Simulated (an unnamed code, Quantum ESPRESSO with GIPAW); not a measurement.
# Solid-state NMR of AgBr by GIPAW

Wanted: NMR shieldings for each site of AgBr.

Method: DFT, PBE, plane-wave PAW (pslibrary 1.0.0 recipes), scalar-relativistic, GIPAW; a patched development version of the program, in Quantum ESPRESSO with GIPAW 8.0dev (patched build).

## 1. The starting structure

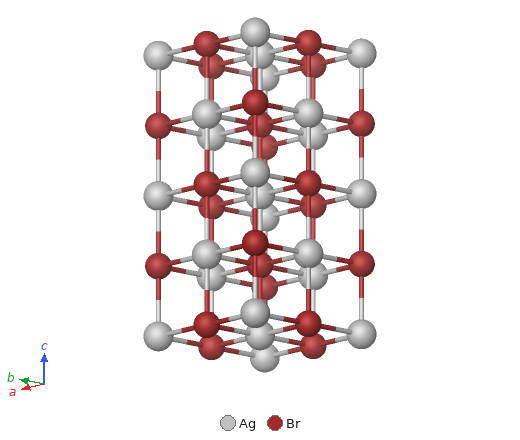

The cell as given, from a free direction (silver light grey, bromine red). 1×1×2 cells are drawn. This picture shows the conventional cell, with its axes. Some periodic images of atoms are drawn too.

The cell is an entry of the Crystallography Open Database; it need not be the form that is stable at ambient conditions.

A relaxation of the atoms beforehand (unnamed code) moved none by more than 0.003 Å.

## 2. Self-consistent run

The shielding is a linear response of the occupied states, which this run provides. It is converged far beyond what an energy needs, since the response uses the wavefunctions themselves. No empty states are asked for: the response is solved without them. The mesh has a spacing of 0.28 Å⁻¹ at most. The PAW files were made with ld1.x from the pslibrary 1.0.0 recipes, with GIPAW reconstruction switched on.

Input file scf.in:

```
&control
  calculation = 'scf'
  prefix = 'x'
  outdir = './tmp/'
  pseudo_dir = './'
/
&system
  ibrav = 0
  nat = 2
  ntyp = 2
  ecutwfc = 55
  ecutrho = 330
  nbnd = 9
/
&electrons
  conv_thr = 1.0d-10
  mixing_beta = 0.7
  electron_maxstep = 100
/
ATOMIC_SPECIES
  Ag 107.868 Ag.pbe-n-kjpaw_psl.1.0.0-gipaw.UPF
  Br 79.904 Br.pbe-n-kjpaw_psl.1.0.0-gipaw.UPF
CELL_PARAMETERS angstrom
  0.00000000 2.87015000 2.87015000
  2.87015000 0.00000000 2.87015000
  2.87015000 2.87015000 0.00000000
ATOMIC_POSITIONS crystal
  Ag 0.00000000 0.00000000 0.00000000
  Br 0.50000000 0.50000000 0.50000000
K_POINTS automatic
  7 7 7 0 0 0
```

Command:

```
$ mpirun -np 2 pw.x -nk 2 -in scf.in > scf.out
```

Output:

```text
using ibrav=0 with symmetry is DISCOURAGED, use correct ibrav instead

     bravais-lattice index     =            0
     lattice parameter (alat)  =       7.6704  a.u.
     unit-cell volume          =     319.1100 (a.u.)^3
     number of atoms/cell      =            2
     number of atomic types    =            2
     number of electrons       =        18.00
     number of Kohn-Sham states=            9
     kinetic-energy cutoff     =      55.0000  Ry
     charge density cutoff     =     330.0000  Ry
     scf convergence threshold =      1.0E-10
     mixing beta               =       0.7000
     number of iterations used =            8  plain     mixing
     Exchange-correlation= SLA-PW-PBX-PBC
                           (   1   4   3   4   0   0   0)
[...]
Ag               11.00   107.86800     Ag( 1.00)
     Br                7.00    79.90400     Br( 1.00)

     48 Sym. Ops., with inversion, found
[...]
number of k points=    20
[...]
Dense  grid:    32311 G-vectors     FFT dimensions: (  45,  45,  45)

     Smooth grid:    17477 G-vectors     FFT dimensions: (  40,  40,  40)

     Initial potential from superposition of free atoms

     starting charge      17.9996, renormalised to      18.0000
     Starting wfcs are   13 randomized atomic wfcs

     Self-consistent Calculation

     iteration #  1     ecut=    55.00 Ry     beta= 0.70
     Davidson diagonalization with overlap
     ethr =  1.00E-02,  avg # of iterations =  1.0

     Threshold (ethr) on eigenvalues was too large:
     Diagonalizing with lowered threshold

     Davidson diagonalization with overlap
     ethr =  2.23E-04,  avg # of iterations =  3.2

     total energy              =    -559.70092944 Ry
     estimated scf accuracy    <       0.02728805 Ry

     iteration #  2     ecut=    55.00 Ry     beta= 0.70
     Davidson diagonalization with overlap
     ethr =  1.52E-04,  avg # of iterations =  2.2

     total energy              =    -559.70860935 Ry
     estimated scf accuracy    <       0.01368556 Ry

     iteration #  3     ecut=    55.00 Ry     beta= 0.70
[...]
total energy              =    -559.71173148 Ry
     estimated scf accuracy    <       0.00024598 Ry

[...]
total energy              =    -559.71186447 Ry
[...]
iteration # 11     ecut=    55.00 Ry     beta= 0.70
     Davidson diagonalization with overlap
     ethr =  6.68E-12,  avg # of iterations =  4.7

     total energy              =    -559.71186447 Ry
     estimated scf accuracy    <          1.3E-10 Ry

     iteration # 12     ecut=    55.00 Ry     beta= 0.70
     Davidson diagonalization with overlap
     ethr =  6.96E-13,  avg # of iterations =  1.6

     End of self-consistent calculation
     [one-electron energies left out]

!    total energy              =    -559.71186447 Ry
     total all-electron energy =    -15845.253665 Ry
     estimated scf accuracy    <          5.7E-11 Ry

     The total energy is the sum of the following terms:
     one-electron contribution =     -12.44005312 Ry
     hartree contribution      =      24.13928165 Ry
     xc contribution           =     -31.08262879 Ry
     ewald contribution        =     -87.32308202 Ry
     one-center paw contrib.   =    -453.00538219 Ry

     convergence has been achieved in  12 iterations
[...]
JOB DONE.
```

Wall time 13 s (2 MPI ranks of Arm Neoverse V1, shared host); peak memory 0.28 GiB; 26 s of CPU time.

It converged in 12 cycles to an estimated accuracy of 6e-11 Ry, on 20 irreducible k-points.

## 3. Shieldings

The job finds the current that a weak uniform field induces (applied as a long wave, q_gipaw) and the field that this current makes at each nucleus. On atoms with p or d valence electrons much of the paramagnetic part arises close to the nucleus, where the PAW partial waves rebuild the true states. pawproj makes the reconstruction use the PAW data sets' own projectors.

Input file nmr.in:

```
&inputgipaw
  job = 'nmr'
  prefix = 'x'
  tmp_dir = './tmp/'
  restart_mode = 'from_scratch'
  verbosity = 'low'
  q_gipaw = 0.01
  spline_ps = .true.
  conv_threshold = 1.0d-14
  use_nmr_macroscopic_shape = .true.
  pawproj(1) = .true.
  pawproj(2) = .true.
/
```

Command:

```
$ mpirun -np 2 gipaw.x -nk 2 -in nmr.in > nmr.out
```

Output:

```text
[banner, memory and clock lines left out]
[a note of our patched build left out]

     Parallelizing q-star over 1 images

     IMPORTANT: XC functional enforced from input :
     Exchange-correlation= PBE
                           (   1   4   3   4   0   0   0)
     Any further DFT definition will be discarded
     Please, verify this is what you really want
[...]
alpha_pv=     30.0586 eV

     spline_ps is .false., expect some extrapolation errors

     q-space interpolation up to    66.00 Rydberg

     GIPAW job: nmr
     NMR macroscopic correction: yes
             0.6667          0.0000          0.0000
             0.0000          0.6667          0.0000
             0.0000          0.0000          0.6667
[...]
Computing the magnetic susceptibility     isolve=0    ethr=  0.1000E-13
     Starting from scratch
     k-point #    1 of    10      pool #  1    cpu time:       1.5
[...]
End of magnetic susceptibility calculation

     f-sum rule (1st term):
           -16.8025          0.0000         -0.0000
            -0.0000        -16.8025         -0.0000
            -0.0000         -0.0000        -16.8025

     f-sum rule (2nd term):
             0.0132         -0.0000         -0.0000
            -0.0000          0.0132         -0.0000
            -0.0000         -0.0000          0.0132

     f-sum rule (should be   -16.7765):
           -16.7893          0.0000         -0.0000
            -0.0000        -16.7893         -0.0000
            -0.0000         -0.0000        -16.7893

[... susceptibilities left out ...]
     Contributions to the NMR chemical shifts: -------------------------------

     Macroscopic shape contribution in ppm:                   14.30
            14.2974         -0.0000         -0.0000
            -0.0000         14.2974         -0.0000
            -0.0000         -0.0000         14.2974

     Core contribution in ppm:

     Atom  1  Ag  pos: (  0.000000  0.000000  0.000000)  core sigma:        4674.30
     Atom  2  Br  pos: (  0.707107  0.707107  0.707107)  core sigma:        3103.41

     Bare contribution in ppm:

     Atom  1  Ag  pos: (  0.000000  0.000000  0.000000)  bare sigma:          37.28
[...]
Atom  2  Br  pos: (  0.707107  0.707107  0.707107)  bare sigma:          48.26
[...]
Diamagnetic contribution in ppm:

     Atom  1  Ag  pos: (  0.000000  0.000000  0.000000)  dia sigma:          62.10
[...]
Atom  2  Br  pos: (  0.707107  0.707107  0.707107)  dia sigma:          -1.78
[...]
Paramagnetic contribution in ppm:

     Atom  1  Ag  pos: (  0.000000  0.000000  0.000000)  para sigma:        -182.30
[...]
Atom  2  Br  pos: (  0.707107  0.707107  0.707107)  para sigma:       -1267.57
[...]
Paramagnetic US occ-occ contribution in ppm:

     Atom  1  Ag  pos: (  0.000000  0.000000  0.000000)  para_oo sigma:           1.46
[...]
Atom  2  Br  pos: (  0.707107  0.707107  0.707107)  para_oo sigma:          -3.92
[...]
Paramagnetic US L_R Q_R contribution in ppm:

     Atom  1  Ag  pos: (  0.000000  0.000000  0.000000)  para_lq sigma:       -1278.40
[...]
Atom  2  Br  pos: (  0.707107  0.707107  0.707107)  para_lq sigma:         527.93
[...]
Total NMR chemical shifts in ppm: ---------------------------------------
     (adopting the Simpson convention for anisotropy and asymmetry)-----------

     Atom  1  Ag  pos: (  0.000000  0.000000  0.000000)  Total sigma:        3328.74
          3328.7390          0.0000          0.0000
             0.0000       3328.7390          0.0000
             0.0000          0.0000       3328.7390

     Ag      1    anisotropy:     -0.00    eta:    0.0000
[...]
Atom  2  Br  pos: (  0.707107  0.707107  0.707107)  Total sigma:        2420.63
          2420.6346         -0.0000         -0.0000
            -0.0000       2420.6346         -0.0000
            -0.0000         -0.0000       2420.6346

     Br      2    anisotropy:     -0.00    eta:    0.0000
[...]
```

Elapsed: 1.7 min, on 2 MPI ranks; peak memory 0.19 GiB; 3.4 min of CPU time.

The f-sum rule is met to 0.013 of 16.8 (0.08 %). Converged shieldings require that this miss be small, but a small miss does not prove them.

From the symmetric part of each tensor, with principal values σ11 ≤ σ22 ≤ σ33: σ_iso is their mean, the span is σ33 − σ11 and the skew 3(σ_iso − σ22)/span. (gipaw.x prints an anisotropy in another convention.)

```tsv
site	atom no.	atoms in cell	σ_iso (ppm)	span (ppm)	skew
Ag	1	1	3314	0	-
Br	2	1	2406	0	-
```

The printed totals hold a macroscopic shape term of 14.3 ppm, which is taken off the shieldings here and below (some reference lines add a sphere's term back, as they say). It is the term of a spherical sample, from the valence susceptibility, a rough estimate, since the susceptibility converges slowly and lacks part of the PAW terms. Differences within the crystal don't depend on it, but shieldings of different compounds can't be compared to better than about that much without it.

Ag and Br sit on cubic site symmetry, where the tensor must be isotropic.

The quadrupolar nuclei (81Br) sit on sites where the field gradient vanishes by symmetry, so they have no quadrupolar coupling.

## 4. From shieldings to shifts

Covalently bonded atoms count as neighbours within 1.18 times the sum of their radii. Otherwise a cation's neighbours lie within 1.2 times its shortest bond (1.3 for large cations, each anion's radius taken off where they differ), and an anion's are the cations that count it.

```tsv
site	atom no.	atoms in cell	surroundings	bonds (Å)	σ_iso (ppm)
Ag	1	1	AgBr6	2.870	3314
Br	2	1	bound to Ag6	2.870	2406
```

## 5. Other settings and structures

Each row names what was changed: another file of one element tests how much hangs on the way the file is built; another functional shows how far the paramagnetic term hangs on the exchange-correlation form.

Changes of σ_iso (ppm) against the run above (PBE, cutoffs 55 and 330 Ry, mesh 7×7×7, 3.9 min). Times are CPU times of pw.x and gipaw.x together, on 2 MPI ranks of Arm Neoverse V1, shared host; on a shared host they are rough. A run is marked as doubtful where the f-sum miss passes 0.015 electrons, or that much for each three atoms in larger cells (with Tl, Pb, Hg, Bi or Sn a third of that, or a mesh spacing over 0.26 Å⁻¹), or where the susceptibility is unphysically large.

```tsv
run	CPU time	f-sum miss	Ag	Br
file Br.pbe-dn-kjpaw, cutoffs 65 and 390 Ry	8 min	0.013	-2.2	-39.3
file Ag.pbe-spn-kjpaw, cutoffs 70 and 420 Ry (marked)	10 min	0.018	-40.5	-8.5
Wu-Cohen (marked)	3.8 min	0.016	-53.4	-47.3
LDA (marked)	3.7 min	0.018	-82.0	-105.1
```

The largest move is -105.1 ppm, on Br, from LDA.

## 6. A run with a fault

For contrast, the same job on a spoilt input.

scf.in: that of step 2 with these lines changed.

```diff
@@ -10,4 +10,4 @@
   ntyp = 2
-  ecutwfc = 55
-  ecutrho = 330
+  ecutwfc = 35
+  ecutrho = 140
   nbnd = 9
```

Command:

```
$ mpirun -np 2 pw.x -nk 2 -in scf.in > scf.out
```

This SCF reached its threshold; then the response:

nmr.in is that of step 3.

Command:

```
$ mpirun -np 2 gipaw.x -nk 2 -in nmr.in > nmr.out
```

Output:

```text
[banner, memory and clock lines left out]
[a note of our patched build left out]

     Parallelizing q-star over 1 images

     IMPORTANT: XC functional enforced from input :
     Exchange-correlation= PBE
                           (   1   4   3   4   0   0   0)
     Any further DFT definition will be discarded
     Please, verify this is what you really want
[...]
alpha_pv=     30.0529 eV

     spline_ps is .false., expect some extrapolation errors

     q-space interpolation up to    42.00 Rydberg

     GIPAW job: nmr
     NMR macroscopic correction: yes
             0.6667          0.0000          0.0000
             0.0000          0.6667          0.0000
             0.0000          0.0000          0.6667
[...]
Computing the magnetic susceptibility     isolve=0    ethr=  0.1000E-13
     Starting from scratch
     k-point #    1 of    10      pool #  1    cpu time:       1.1
[...]
End of magnetic susceptibility calculation

     f-sum rule (1st term):
           -16.7958          0.0000          0.0000
[...]
Paramagnetic contribution in ppm:

     Atom  1  Ag  pos: (  0.000000  0.000000  0.000000)  para sigma:        -184.46
[...]
Atom  2  Br  pos: (  0.707107  0.707107  0.707107)  para sigma:       -1267.62
[...]
Paramagnetic US occ-occ contribution in ppm:

     Atom  1  Ag  pos: (  0.000000  0.000000  0.000000)  para_oo sigma:          -0.05
[...]
Atom  2  Br  pos: (  0.707107  0.707107  0.707107)  para_oo sigma:          -3.88
[...]
Paramagnetic US L_R Q_R contribution in ppm:

     Atom  1  Ag  pos: (  0.000000  0.000000  0.000000)  para_lq sigma:       -1248.93
[...]
Atom  2  Br  pos: (  0.707107  0.707107  0.707107)  para_lq sigma:         522.14
[...]
Total NMR chemical shifts in ppm: ---------------------------------------
     (adopting the Simpson convention for anisotropy and asymmetry)-----------

     Atom  1  Ag  pos: (  0.000000  0.000000  0.000000)  Total sigma:        3354.32
[...]
Ag      1    anisotropy:      0.00    eta:    0.0000
[...]
Atom  2  Br  pos: (  0.707107  0.707107  0.707107)  Total sigma:        2414.31
[...]
Br      2    anisotropy:      0.00    eta:    0.0000
[...]
```

Elapsed: 47 s, on 2 MPI ranks; peak memory 0.12 GiB; 95 s of CPU time.

The run ends without an error, but the fault (a lowered wave cutoff with a density cutoff of only 4 times it) moves σ_iso of Ag by +25.6 ppm (both without the shape term); the f-sum rule is missed by 0.0020 electrons. Its numbers are not to be used. The smooth density needs four times the wave cutoff, and augmentation charges more.

## 7. Results

* 81Br shielding without shape term: 2406 ppm
* 109Ag shielding without shape term: 3314 ppm

81Br has one site (bound to Ag6), with isotropic shielding 2406 ppm (shape term left out). A shift needs a reference, δ = σ_ref − σ, fixed on measured compounds; for 81Br of this kind at this level too few were at hand, or they scattered too widely about a line, so none is given. A finer mesh and a higher cutoff were not carried through on these files. The largest change with the functional is 105.1 ppm in absolute shielding; part of that drops out once each functional has its own reference line. The scalar-relativistic files are used with non-relativistic response operators, which weighs most on the heavy atoms' own shieldings. This build of gipaw.x prints that it is not audited and that its numbers are no references by themselves. It also reports spline_ps as false although the input sets it; why was not traced.

[Banner, clock, file and message-heading lines were taken out of the pw.x and gipaw.x logs.]

[Logs are printed without paths, hosts, clocks, repeated set-up lines and the standing remarks that a program may print on its own settings, such as how far it seeks lower states.]

[Hosts, paths, dates, database ids (printed as entryN), source tags and the programs' standing remarks are cut or masked in the printed files.]

[Where no reference line passes its bar on scatter, no shift is given, so a measured shift of this compound may stand uncompared.]
